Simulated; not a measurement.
## Run report: C$_{2}$H$_{8}$Ge, molecular dynamics (part 1 of 2)

C$_{2}$H$_{8}$Ge, SMILES C[CH2][GeH3], computed with RKS r2SCAN/6-31G*.

The geometry comes from this level: PBE0-D4/def2-TZVP. Figures and captions count atoms from 1; the log counts them from 0 in places.

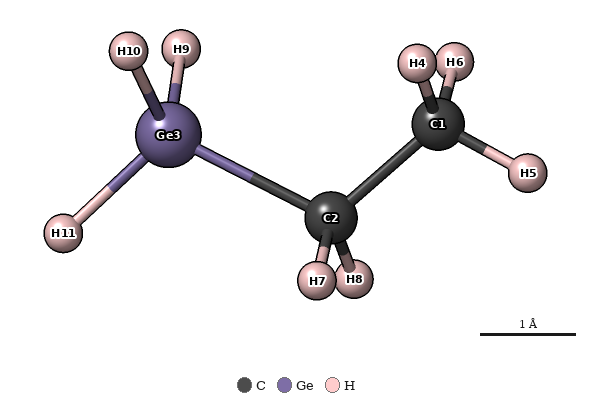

**Figure 1.** The starting structure (ball-and-stick view, seen at a tilt; atoms are numbered from 1 in the order of the input). Sticks mark near contacts. Bond lengths as drawn: C–C 1.52 Å, C–Ge 1.96 Å, C–H 1.09 Å and Ge–H 1.54 Å.

**Input file**
```yaml
crystal:
  periodic: [false, false, false]
  atoms:
    - {symbol: C, position_ang: [-0.776669, 1.150718, -0.363121]}
    - {symbol: C, position_ang: [-0.433720, -0.325670, -0.503252]}
    - {symbol: Ge, position_ang: [1.029299, -0.888377, 0.673541]}
    - {symbol: H, position_ang: [0.079538, 1.785876, -0.605055]}
    - {symbol: H, position_ang: [-1.594742, 1.436370, -1.030212]}
    - {symbol: H, position_ang: [-1.085539, 1.395497, 0.656551]}
    - {symbol: H, position_ang: [-0.142417, -0.561238, -1.530574]}
    - {symbol: H, position_ang: [-1.302036, -0.949806, -0.274735]}
    - {symbol: H, position_ang: [0.650420, -0.634196, 2.145366]}
    - {symbol: H, position_ang: [2.302319, -0.080055, 0.356577]}
    - {symbol: H, position_ang: [1.338745, -2.386121, 0.495314]}
basis:
  gaussian: {orbitals: "6-31G*"}
hamiltonian: {xc: {name: r2SCAN}}
md: {timestep: 0.5 fs, n_steps: 30, ensemble: nve, temperature: 300, initial_velocities: maxwell_boltzmann, seed: 308}
```

Launch command:
```bash
dft run in.yaml --threads 4 --pin off --events-out ev --progress --plain --max-ram 10444MiB
```

**Output**
```
Functional definition: r2SCAN
  name "r2SCAN"
  cite "Furness, Kaplan, Ning, Perdew & Sun, J. Phys. Chem. Lett. 11, 8208 (2020) doi:10.1021/acs.jpclett.0c02405"
  cite "Furness, Kaplan, Ning, Perdew & Sun, J. Phys. Chem. Lett. 11, 9248 (2020) doi:10.1021/acs.jpclett.0c03077"
  parent r2scan
  parameter k0 = 0.174
  parameter k1 = 0.065
  parameter a1 = 4.9479
  exchange = r2scan_x(k0 = k0, k1 = k1, a1 = a1)
  correlation = r2scan_c
1057 factors; their error is unknown
mean field evaluation 1: about -58706.9609 eV, gradient 5.1e1 eV
mean field evaluation 2: about -58700.4703 eV, gradient 7.0e1 eV
mean field evaluation 4: about -58712.9157 eV, gradient 2.3e0 eV
mean field evaluation 8: about -58712.8876 eV, gradient 5.2e-2 eV
mean field evaluation 16: about -58712.8876 eV, gradient 2.2e-5 eV
mean field -58712.88764507 eV, -2157.6588239317 hartree, gradient 2.2e-5 eV, S^2 0.000000; 0 other end points of the search recorded, 0 dependent functions left out
the calculation of the forces begins
reference -58712.88765573 eV, -2157.6588243236 hartree; 26, 26 occupied and 55, 55 virtual orbitals, 1057 factors
md step     0: t =     0.00 fs  T =   300.0 K  F+E_penalty+E_count = -58712.88764507 eV  E_kin = 0.349002 eV  conserved = -58712.53864307 eV  (26 SCF iters)
these checks for a lower state are left out or cut short: starts, cluster_reference, orbital_swaps, neighbouring_geometries, increment
1057 factors; their error is unknown
mean field -58712.87818711 eV, -2157.6584763582 hartree, gradient 1.4e-5 eV, S^2 0.000000; 0 other end points of the search recorded, 0 dependent functions left out
the calculation of the forces begins
reference -58712.87819778 eV, -2157.6584767503 hartree; 26, 26 occupied and 55, 55 virtual orbitals, 1057 factors
md step     1: t =     0.50 fs  T =   292.1 K  F+E_penalty+E_count = -58712.87818711 eV  E_kin = 0.339837 eV  conserved = -58712.53835055 eV  (29 SCF iters)
[... from here on the SCF iterations and repeated set-up lines of each step are left out, up to the last step ...]
md step     2: t =     1.00 fs  T =   265.8 K  F+E_penalty+E_count = -58712.84691206 eV  E_kin = 0.309169 eV  conserved = -58712.53774350 eV  (29 SCF iters)
md step     3: t =     1.50 fs  T =   228.5 K  F+E_penalty+E_count = -58712.80288605 eV  E_kin = 0.265851 eV  conserved = -58712.53703469 eV  (29 SCF iters)
md step     4: t =     2.00 fs  T =   189.6 K  F+E_penalty+E_count = -58712.75701237 eV  E_kin = 0.220607 eV  conserved = -58712.53640568 eV  (30 SCF iters)
md step     5: t =     2.50 fs  T =   157.4 K  F+E_penalty+E_count = -58712.71912359 eV  E_kin = 0.183144 eV  conserved = -58712.53597920 eV  (30 SCF iters)
md step     6: t =     3.00 fs  T =   137.7 K  F+E_penalty+E_count = -58712.69596778 eV  E_kin = 0.160155 eV  conserved = -58712.53581278 eV  (30 SCF iters)
md step     7: t =     3.50 fs  T =   132.6 K  F+E_penalty+E_count = -58712.69020996 eV  E_kin = 0.154299 eV  conserved = -58712.53591080 eV  (29 SCF iters)
md step     8: t =     4.00 fs  T =   141.0 K  F+E_penalty+E_count = -58712.70031317 eV  E_kin = 0.164073 eV  conserved = -58712.53624016 eV  (29 SCF iters)
md step     9: t =     4.50 fs  T =   158.4 K  F+E_penalty+E_count = -58712.72107073 eV  E_kin = 0.184330 eV  conserved = -58712.53674067 eV  (29 SCF iters)
md step    10: t =     5.00 fs  T =   178.2 K  F+E_penalty+E_count = -58712.74462416 eV  E_kin = 0.207301 eV  conserved = -58712.53732319 eV  (29 SCF iters)
md step    11: t =     5.50 fs  T =   192.7 K  F+E_penalty+E_count = -58712.76197714 eV  E_kin = 0.224118 eV  conserved = -58712.53785948 eV  (29 SCF iters)
md step    12: t =     6.00 fs  T =   195.1 K  F+E_penalty+E_count = -58712.76512302 eV  E_kin = 0.226945 eV  conserved = -58712.53817760 eV  (29 SCF iters)
md step    13: t =     6.50 fs  T =   181.9 K  F+E_penalty+E_count = -58712.74973677 eV  E_kin = 0.211634 eV  conserved = -58712.53810321 eV  (29 SCF iters)
md step    14: t =     7.00 fs  T =   154.9 K  F+E_penalty+E_count = -58712.71774441 eV  E_kin = 0.180187 eV  conserved = -58712.53755765 eV  (29 SCF iters)
md step    15: t =     7.50 fs  T =   121.7 K  F+E_penalty+E_count = -58712.67827053 eV  E_kin = 0.141593 eV  conserved = -58712.53667791 eV  (29 SCF iters)
md step    16: t =     8.00 fs  T =    94.1 K  F+E_penalty+E_count = -58712.64526854 eV  E_kin = 0.109422 eV  conserved = -58712.53584625 eV  (30 SCF iters)
md step    17: t =     8.50 fs  T =    82.6 K  F+E_penalty+E_count = -58712.63162250 eV  E_kin = 0.096113 eV  conserved = -58712.53550901 eV  (27 SCF iters)
md step    18: t =     9.00 fs  T =    91.6 K  F+E_penalty+E_count = -58712.64248261 eV  E_kin = 0.106612 eV  conserved = -58712.53587079 eV  (30 SCF iters)
md step    19: t =     9.50 fs  T =   116.5 K  F+E_penalty+E_count = -58712.67227707 eV  E_kin = 0.135548 eV  conserved = -58712.53672876 eV  (29 SCF iters)
md step    20: t =    10.00 fs  T =   146.2 K  F+E_penalty+E_count = -58712.70771098 eV  E_kin = 0.170084 eV  conserved = -58712.53762695 eV  (29 SCF iters)
md step    21: t =    10.50 fs  T =   168.8 K  F+E_penalty+E_count = -58712.73457683 eV  E_kin = 0.196410 eV  conserved = -58712.53816725 eV  (29 SCF iters)
md step    22: t =    11.00 fs  T =   176.8 K  F+E_penalty+E_count = -58712.74387908 eV  E_kin = 0.205676 eV  conserved = -58712.53820343 eV  (29 SCF iters)
md step    23: t =    11.50 fs  T =   168.9 K  F+E_penalty+E_count = -58712.73431780 eV  E_kin = 0.196493 eV  conserved = -58712.53782447 eV  (29 SCF iters)
md step    24: t =    12.00 fs  T =   149.5 K  F+E_penalty+E_count = -58712.71116415 eV  E_kin = 0.173929 eV  conserved = -58712.53723516 eV  (29 SCF iters)
md step    25: t =    12.50 fs  T =   126.0 K  F+E_penalty+E_count = -58712.68321645 eV  E_kin = 0.146572 eV  conserved = -58712.53664495 eV  (29 SCF iters)
md step    26: t =    13.00 fs  T =   106.0 K  F+E_penalty+E_count = -58712.65953556 eV  E_kin = 0.123329 eV  conserved = -58712.53620663 eV  (30 SCF iters)
md step    27: t =    13.50 fs  T =    95.4 K  F+E_penalty+E_count = -58712.64698021 eV  E_kin = 0.110984 eV  conserved = -58712.53599654 eV  (30 SCF iters)
md step    28: t =    14.00 fs  T =    97.0 K  F+E_penalty+E_count = -58712.64890130 eV  E_kin = 0.112875 eV  conserved = -58712.53602588 eV  (30 SCF iters)
md step    29: t =    14.50 fs  T =   110.6 K  F+E_penalty+E_count = -58712.66487621 eV  E_kin = 0.128612 eV  conserved = -58712.53626434 eV  (30 SCF iters)
these checks for a lower state are left out or cut short: starts, cluster_reference, orbital_swaps, neighbouring_geometries, increment
1057 factors; their error is unknown
mean field -58712.69114211 eV, -2157.6516025810 hartree, gradient 1.5e-5 eV, S^2 0.000000; 0 other end points of the search recorded, 0 dependent functions left out
the calculation of the forces begins
reference -58712.69115277 eV, -2157.6516029728 hartree; 26, 26 occupied and 55, 55 virtual orbitals, 1057 factors
1057 factors; their error is unknown
mean field evaluation 256: about -58712.6911 eV, gradient 1.8e-3 eV
mean field -58712.69114211 eV, -2157.6516025810 hartree, gradient 3.0e-5 eV, S^2 0.000000; 1 other end points of the search recorded, 0 dependent functions left out
the calculation of the forces begins
reference -58712.69115277 eV, -2157.6516029728 hartree; 26, 26 occupied and 55, 55 virtual orbitals, 1057 factors
md step    30: t =    15.00 fs  T =   132.8 K  F+E_penalty+E_count = -58712.69114211 eV  E_kin = 0.154479 eV  conserved = -58712.53666306 eV  (27 SCF iters)
```

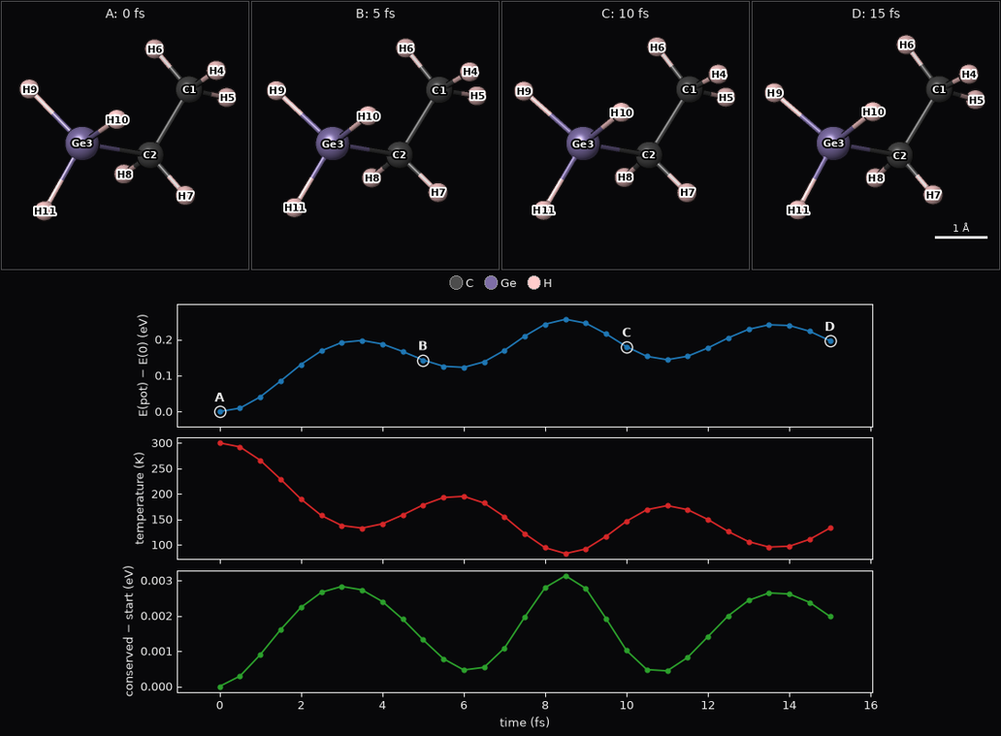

**Figure 2.** Frames of the molecular dynamics (ball-and-stick, seen at a tilt) above the curves, on which the letters mark them. The trajectory kept here has 31 frames over 15 fs. The temperature starts at 300 K, ranges from 83 to 300 K and averages 124 K over the second half. The potential energy ends 0.197 eV above its first value. The conserved quantity stays within 0.0031 eV. After an unweighted best fit of the last frame on the first, the root-mean-square displacement is 0.12 Å, and H10 has moved furthest (0.22 Å).

```
Total energy: -58712.69115277 eV, -2157.6516029728 hartree
Atom 0 at    -0.747787     1.144983    -0.351056 Å, force     1.077913     0.445332    -0.522772 eV/Å
Atom 1 at    -0.416939    -0.349225    -0.480486 Å, force    -1.828928    -0.823108     0.253729 eV/Å
Atom 2 at     1.014610    -0.883477     0.668039 Å, force     1.217767    -0.224531     0.712727 eV/Å
Atom 3 at     0.166802     1.744728    -0.680378 Å, force    -1.148613    -0.539344     0.252648 eV/Å
Atom 4 at    -1.594954     1.371762    -1.023181 Å, force     0.212025     0.290529     0.327698 eV/Å
Atom 5 at    -0.957670     1.473593     0.686102 Å, force    -0.178952    -0.279170    -0.390989 eV/Å
Atom 6 at    -0.036762    -0.588663    -1.476198 Å, force    -0.160517     0.100693    -0.291998 eV/Å
Atom 7 at    -1.351690    -1.010633    -0.323795 Å, force     1.299063     0.944634    -0.158922 eV/Å
Atom 8 at     0.813601    -0.756348     2.192110 Å, force    -0.296746     0.061812    -0.008853 eV/Å
Atom 9 at     2.180524     0.100206     0.361923 Å, force    -0.031051    -0.157738    -0.027368 eV/Å
Atom 10 at     1.540758    -2.332397     0.458032 Å, force    -0.161960     0.180890    -0.145900 eV/Å
Dipole moment:    -0.193900     0.050784    -0.141541 e Å
```

**Trajectory as extended XYZ (Å, eV, eV/Å), 31 frames, from step=0 to step=30**
```
11
Properties=species:S:1:pos:R:3:forces:R:3 step=0 time_fs=0.0 energy=-58712.88765 temperature=300.0
C    -0.7767    1.1507   -0.3631    0.0072   0.0839   0.0326
C    -0.4337   -0.3257   -0.5033    0.0697  -0.1087   0.0307
Ge    1.0293   -0.8884    0.6735   -0.0053   0.0141  -0.0006
H     0.0795    1.7859   -0.6051    0.1132   0.0800  -0.0342
H    -1.5947    1.4364   -1.0302   -0.1223   0.0360  -0.1018
H    -1.0855    1.3955    0.6566   -0.0418   0.0281   0.1336
H    -0.1424   -0.5612   -1.5306    0.0438  -0.0269  -0.1383
H    -1.3020   -0.9498   -0.2747   -0.1178  -0.0810   0.0367
H     0.6504   -0.6342    2.1454    0.0029   0.0016   0.0353
H     2.3023   -0.0801    0.3566    0.0333   0.0118   0.0023
H     1.3387   -2.3861    0.4953    0.0171  -0.0389   0.0038
11
Properties=species:S:1:pos:R:3:forces:R:3 step=1 time_fs=0.5 energy=-58712.87819 temperature=292.1
C    -0.7751    1.1492   -0.3632    0.2121   0.4075   0.0192
C    -0.4313   -0.3261   -0.5018   -0.4726  -0.3630   0.3245
Ge    1.0285   -0.8883    0.6731   -0.0139   0.1002   0.0467
H     0.0899    1.7939   -0.6152   -0.2411  -0.2049   0.1071
H    -1.5958    1.4402   -1.0273   -0.0808  -0.0125  -0.0989
H    -1.0874    1.3977    0.6574    0.0303   0.0225   0.0610
H    -0.1435   -0.5504   -1.5245    0.1223  -0.1340  -0.3713
H    -1.3100   -0.9683   -0.2722    0.3243   0.2966  -0.0923
H     0.6651   -0.6408    2.1470   -0.0440   0.0191   0.0701
H     2.2921   -0.0746    0.3605    0.1218   0.0591  -0.0304
H     1.3452   -2.3756    0.5004    0.0415  -0.1906  -0.0357
11
Properties=species:S:1:pos:R:3:forces:R:3 step=2 time_fs=1.0 energy=-58712.84691 temperature=265.8
C    -0.7736    1.1478   -0.3632    0.3612   0.6974   0.0127
C    -0.4289   -0.3265   -0.5003   -0.9305  -0.5741   0.5721
Ge    1.0277   -0.8882    0.6727   -0.0215   0.1849   0.0962
H     0.0997    1.8015   -0.6251   -0.5453  -0.4535   0.2365
H    -1.5971    1.4440   -1.0246   -0.0312  -0.0627  -0.0894
H    -1.0893    1.3999    0.6584    0.1014   0.0151  -0.0140
H    -0.1443   -0.5398   -1.5193    0.1921  -0.2325  -0.5784
H    -1.3173   -0.9861   -0.2698    0.6897   0.6237  -0.2003
H     0.6797   -0.6473    2.1489   -0.0891   0.0356   0.1012
H     2.2822   -0.0690    0.3643    0.2061   0.1052  -0.0621
H     1.3517   -2.3655    0.5054    0.0671  -0.3391  -0.0744
11
Properties=species:S:1:pos:R:3:forces:R:3 step=3 time_fs=1.5 energy=-58712.80289 temperature=228.5
C    -0.7719    1.1465   -0.3632    0.4490   0.9400   0.0134
C    -0.4267   -0.3271   -0.4987   -1.2875  -0.7368   0.7457
Ge    1.0269   -0.8881    0.6723   -0.0231   0.2639   0.1473
H     0.1081    1.8080   -0.6345   -0.7856  -0.6546   0.3479
H    -1.5984    1.4476   -1.0222    0.0223  -0.1132  -0.0754
H    -1.0909    1.4021    0.6594    0.1680   0.0071  -0.0845
H    -0.1446   -0.5299   -1.5154    0.2468  -0.3167  -0.7338
H    -1.3229   -1.0024   -0.2680    0.9672   0.8889  -0.2845
H     0.6941   -0.6537    2.1510   -0.1316   0.0507   0.1268
H     2.2728   -0.0631    0.3680    0.2823   0.1475  -0.0915
H     1.3584   -2.3562    0.5102    0.0922  -0.4769  -0.1112
11
Properties=species:S:1:pos:R:3:forces:R:3 step=4 time_fs=2.0 energy=-58712.75701 temperature=189.6
C    -0.7702    1.1453   -0.3633    0.4783   1.1278   0.0202
C    -0.4248   -0.3279   -0.4969   -1.5392  -0.8528   0.8245
Ge    1.0261   -0.8880    0.6719   -0.0140   0.3328   0.1993
H     0.1147    1.8129   -0.6430   -0.9564  -0.8037   0.4375
H    -1.5997    1.4510   -1.0199    0.0751  -0.1622  -0.0596
H    -1.0920    1.4044    0.6602    0.2270  -0.0003  -0.1445
H    -0.1444   -0.5206   -1.5134    0.2814  -0.3821  -0.8157
H    -1.3261   -1.0165   -0.2668    1.1567   1.0893  -0.3445
H     0.7081   -0.6600    2.1534   -0.1710   0.0639   0.1454
H     2.2641   -0.0569    0.3714    0.3470   0.1832  -0.1176
H     1.3653   -2.3481    0.5148    0.1151  -0.5960  -0.1451
11
Properties=species:S:1:pos:R:3:forces:R:3 step=5 time_fs=2.5 energy=-58712.71912 temperature=157.4
C    -0.7683    1.1445   -0.3633    0.4557   1.2566   0.0316
C    -0.4232   -0.3288   -0.4950   -1.6876  -0.9250   0.7979
Ge    1.0253   -0.8878    0.6715    0.0107   0.3868   0.2518
H     0.1190    1.8159   -0.6504   -1.0568  -0.8992   0.5036
H    -1.6008    1.4540   -1.0178    0.1228  -0.2080  -0.0442
H    -1.0927    1.4067    0.6607    0.2761  -0.0060  -0.1891
H    -0.1435   -0.5123   -1.5132    0.2933  -0.4268  -0.8113
H    -1.3267   -1.0281   -0.2665    1.2621   1.2258  -0.3817
H     0.7218   -0.6662    2.1561   -0.2068   0.0751   0.1560
H     2.2562   -0.0502    0.3746    0.3967   0.2097  -0.1395
H     1.3725   -2.3414    0.5190    0.1338  -0.6892  -0.1752
11
Properties=species:S:1:pos:R:3:forces:R:3 step=6 time_fs=3.0 energy=-58712.69597 temperature=137.7
C    -0.7664    1.1438   -0.3633    0.3883   1.3236   0.0467
C    -0.4219   -0.3299   -0.4929   -1.7381  -0.9538   0.6673
Ge    1.0246   -0.8877    0.6711    0.0548   0.4224   0.3040
H     0.1208    1.8167   -0.6567   -1.0877  -0.9413   0.5448
H    -1.6016    1.4564   -1.0157    0.1615  -0.2490  -0.0316
H    -1.0927    1.4089    0.6606    0.3135  -0.0090  -0.2148
H    -0.1418   -0.5051   -1.5151    0.2827  -0.4516  -0.7199
H    -1.3241   -1.0367   -0.2670    1.2881   1.2996  -0.3972
H     0.7349   -0.6721    2.1592   -0.2387   0.0840   0.1576
H     2.2492   -0.0431    0.3774    0.4291   0.2250  -0.1564
H     1.3800   -2.3363    0.5228    0.1464  -0.7500  -0.2005
11
Properties=species:S:1:pos:R:3:forces:R:3 step=7 time_fs=3.5 energy=-58712.69021 temperature=132.6
C    -0.7644    1.1435   -0.3633    0.2815   1.3262   0.0656
C    -0.4210   -0.3312   -0.4907   -1.6961  -0.9361   0.4462
Ge    1.0238   -0.8875    0.6708    0.1211   0.4368   0.3555
H     0.1200    1.8153   -0.6616   -1.0496  -0.9301   0.5600
H    -1.6020    1.4583   -1.0138    0.1880  -0.2835  -0.0236
H    -1.0919    1.4111    0.6601    0.3380  -0.0087  -0.2196
H    -0.1395   -0.4988   -1.5186    0.2527  -0.4593  -0.5533
H    -1.3185   -1.0422   -0.2686    1.2369   1.3110  -0.3919
H     0.7475   -0.6779    2.1627   -0.2666   0.0906   0.1500
H     2.2433   -0.0354    0.3799    0.4427   0.2275  -0.1680
H     1.3878   -2.3331    0.5261    0.1514  -0.7743  -0.2208
11
Properties=species:S:1:pos:R:3:forces:R:3 step=8 time_fs=4.0 energy=-58712.70031 temperature=141.0
C    -0.7623    1.1434   -0.3634    0.1377   1.2620   0.0895
C    -0.4204   -0.3327   -0.4883   -1.5660  -0.8652   0.1567
Ge    1.0230   -0.8874    0.6704    0.2105   0.4291   0.4060
H     0.1166    1.8116   -0.6652   -0.9426  -0.8653   0.5479
H    -1.6019    1.4595   -1.0119    0.2003  -0.3102  -0.0214
H    -1.0903    1.4133    0.6591    0.3492  -0.0049  -0.2030
H    -0.1366   -0.4937   -1.5235    0.2086  -0.4541  -0.3326
H    -1.3100   -1.0446   -0.2710    1.1080   1.2577  -0.3662
H     0.7594   -0.6835    2.1665   -0.2904   0.0949   0.1331
H     2.2384   -0.0271    0.3820    0.4370   0.2166  -0.1741
H     1.3960   -2.3317    0.5289    0.1477  -0.7605  -0.2359
11
Properties=species:S:1:pos:R:3:forces:R:3 step=9 time_fs=4.5 energy=-58712.72107 temperature=158.4
C    -0.7603    1.1435   -0.3633   -0.0426   1.1291   0.1210
C    -0.4201   -0.3343   -0.4860   -1.3505  -0.7324  -0.1750
Ge    1.0222   -0.8872    0.6700    0.3221   0.4001   0.4552
H     0.1110    1.8059   -0.6675   -0.7664  -0.7463   0.5072
H    -1.6014    1.4600   -1.0101    0.1973  -0.3283  -0.0257
H    -1.0879    1.4155    0.6575    0.3474   0.0025  -0.1658
H    -0.1332   -0.4897   -1.5291    0.1567  -0.4402  -0.0838
H    -1.2988   -1.0439   -0.2743    0.8987   1.1360  -0.3201
H     0.7707   -0.6888    2.1707   -0.3104   0.0970   0.1077
H     2.2346   -0.0184    0.3836    0.4129   0.1923  -0.1749
H     1.4046   -2.3321    0.5311    0.1350  -0.7097  -0.2458
```

Run time: a run of the calculation behind this (11 atoms in its input) took 43 s of wall time on 4 threads of Arm Neoverse V2. The host was shared, and the program was a development build.
